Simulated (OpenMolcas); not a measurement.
# CHFO (SMILES O=CF): HF/def2-TZVP (Cholesky decomposition)

What is the vertical ionisation energy of CHFO at HF/def2-TZVP (Cholesky decomposition)? 

The results are computed with OpenMolcas 26.06.

**The experiment to reproduce.**

NIST CCCBDB quotes, for the gas: dipole moment 2.02 D.

The results are compared with them further down.

### 1 The molecule

CHFO has 4 atoms, charge 0, and is taken as a singlet. SMILES: `O=CF`. Geometry: relaxed at PBE0-D4/def2-TZVP.

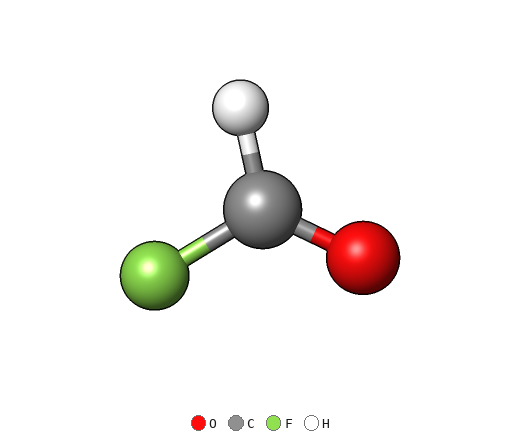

Viewed from a chosen angle; oxygen red, carbon grey, fluorine green, hydrogen white.

### 2 A single-point energy at HF/def2-TZVP (Cholesky decomposition)

Input file geom.xyz:

```xyz
4

O     -0.889340     0.201180     0.827740
C     -0.046400     0.067520     0.021620
F      0.585200    -1.091810    -0.181820
H      0.350540     0.823120    -0.667550
```

Input file job.input:

```
>>> EXPORT MOLCAS_PRINT=2

&GATEWAY
 BasLib = $CurrDir
 Coord = geom.xyz
 Basis = def2-TZVP
 Group = NoSym

&SEWARD
 Low

&SCF
 PrOrbitals = 1 1
```

The basis set def2-TZVP is read from a file made from the Basis Set Exchange's data (not shown).

Launch:

```sh
export MOLCAS_MEM=1860
pymolcas job.input > job.log
```

The program printed:

```text
--- Start Module: gateway ---
[...]
--- Stop Module: gateway /rc=_RC_ALL_IS_WELL_ ---
--- Start Module: seward ---
[...]
      Basis functions           99
--- Stop Module: seward /rc=_RC_ALL_IS_WELL_ ---
[...]
--- Start Module: scf ---
[...]
       Convergence after  12 Iterations
[...]
::    Total SCF energy                               -212.8435353824
[...]
      Total spin, S                                     0.0000000000
[...]
      Total electronic charge=   24.000000
      Total            charge=   -0.000000
[...]
      Dipole Moment (debye):
      Origin of the operator (angstrom)=   -0.0690   -0.3309    0.1952
                   X=  1.2498E+00               Y=  1.2079E+00               Z= -1.7270E+00           Total=  2.4502E+00
      Quadrupole Moment (debye*angstrom):
[...]
--- Stop Module: scf /rc=_RC_ALL_IS_WELL_ ---
[...]
```

Wall time 4.5 s (1 thread of Arm Neoverse V1, shared host); peak memory 0.094 GiB.

### 3 The doublet cation

geom.xyz is that of step 2.

Input file job.input:

```
&GATEWAY
BasLib=$CurrDir
Coord=geom.xyz
Basis=def2-TZVP
Group=NoSym
&SEWARD
Low
&SCF
UHF
Charge=1
Spin=2
PrOrbitals=1 1
```

The basis set def2-TZVP is read from a file made from the Basis Set Exchange's data (not shown).

Launch:

```sh
export MOLCAS_MEM=1860
pymolcas job.input > job.log
```

The program printed:

```text
--- Start Module: gateway ---
[...]
--- Stop Module: gateway /rc=_RC_ALL_IS_WELL_ ---
--- Start Module: seward ---
[...]
      Basis functions           99
--- Stop Module: seward /rc=_RC_ALL_IS_WELL_ ---
[...]
--- Start Module: scf ---
[...]
       Convergence after  20 Iterations
[...]
::    Total SCF energy                               -212.4351214987
[...]
      Total spin, S                                     0.5102697618
[...]
      Total electronic charge=   23.000000
      Total            charge=    1.000000
[...]
      Dipole Moment (debye):
      Origin of the operator (angstrom)=   -0.0690   -0.3309    0.1952
                   X= -2.1710E-01               Y=  2.9888E+00               Z= -9.0969E-01           Total=  3.1317E+00
      Center of Charge (angstrom)
[...]
--- Stop Module: scf /rc=_RC_ALL_IS_WELL_ ---
[...]
```

Run time: 7.8 s. Hardware: 1 thread of Arm Neoverse V1, shared host; peak memory 0.094 GiB.

### 4 Outcome

At HF/def2-TZVP (Cholesky decomposition):

```
                                          quantity          value
                        singlet CHFO: total energy  -212.84354 Eh
                       singlet CHFO: dipole moment         2.45 D
                         singlet CHFO: HOMO energy      -13.96 eV
                         singlet CHFO: LUMO energy        3.50 eV
                       singlet CHFO: HOMO–LUMO gap       17.47 eV
                      doublet cation: total energy  -212.43512 Eh
doublet cation: HOMO energy (highest over α and β)      -25.50 eV
 doublet cation: LUMO energy (lowest over α and β)       -8.75 eV
                              doublet cation: ⟨S²⟩          0.771
vertical ionisation energy (to the doublet cation)      11.114 eV
```

What this shows: Removing an electron at fixed nuclei costs 11.11 eV (1072 kJ/mol). The negative HOMO energy of the first species, 13.96 eV, lies 2.85 eV above that difference. Mulliken charges (singlet CHFO) run from -0.35 on O1 to +0.46 on C2; they depend strongly on the basis. At HF/def2-TZVP: The measured dipole moment is 2.02 D (NIST CCCBDB); the computed value is 0.43 D (21 %) too high.
